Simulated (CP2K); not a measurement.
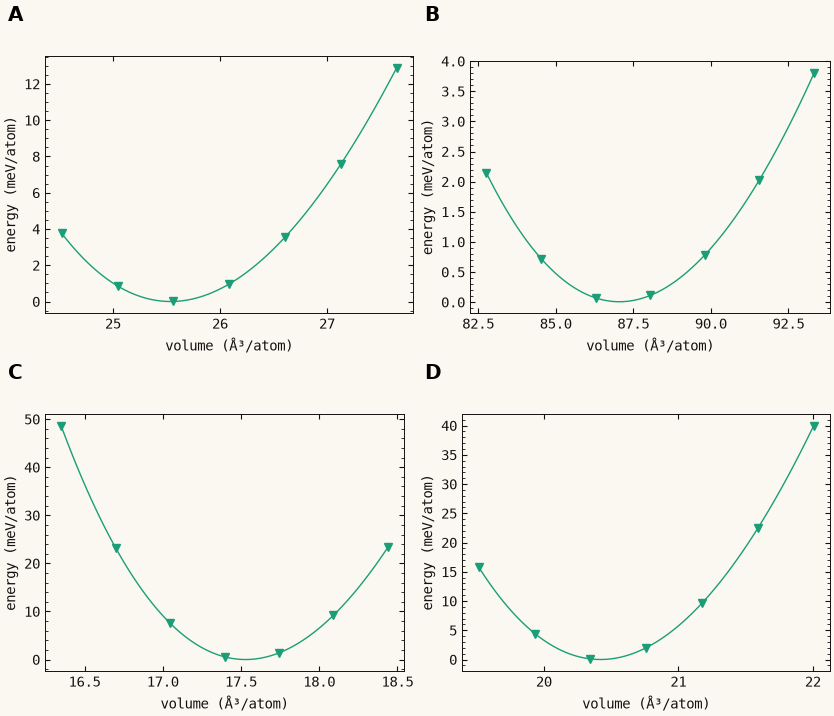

Each panel shows the energy against volume for one of these solids: Au, Pm-3m (No. 221); Na₄SrCaSi₂, P-4m2 (No. 115); NbAs, I4_1md (No. 109); Rb, Im-3m (No. 229).

Calculation (CP2K 2026.2): DFT in Gaussian orbitals with a plane-wave density, no spin polarisation; energies at scaled volumes of the given cell, shape and fractions fixed, counted from the fit's minimum, third-order Birch-Murnaghan fit. Level: PBEsol.

Which panel belongs to which solid?

A is Na₄SrCaSi₂ (energy from 0.02 meV/atom to 12.90 meV/atom, V0 25.54 Å³/atom, B0 27.5 GPa); B is Rb (energy from 0.07 meV/atom to 3.81 meV/atom, V0 87.05 Å³/atom, B0 3 GPa); C is NbAs (energy from 0.56 meV/atom to 48.54 meV/atom, V0 17.53 Å³/atom, B0 174 GPa); D is Au (energy from 0.16 meV/atom to 40.00 meV/atom, V0 20.42 Å³/atom, B0 117 GPa).

For Au, limits of the calculation: spin-orbit coupling left out, heavy elements.

For Na₄SrCaSi₂, limits of the calculation: shape and atomic fractions are frozen while scaling, which makes layered, chain and framework solids too stiff.

For NbAs, limits of the calculation: shape and atomic fractions are frozen while scaling, which makes layered, chain and framework solids too stiff.

Timing: 4 timed runs behind this (PBEsol equation of state) took 1.7 to 9.9 min of wall time each, on 1 to 4 threads of Arm Neoverse V2 or Intel Xeon Platinum 8259CL (Skylake/Cascade Lake). The hosts were shared with other jobs.
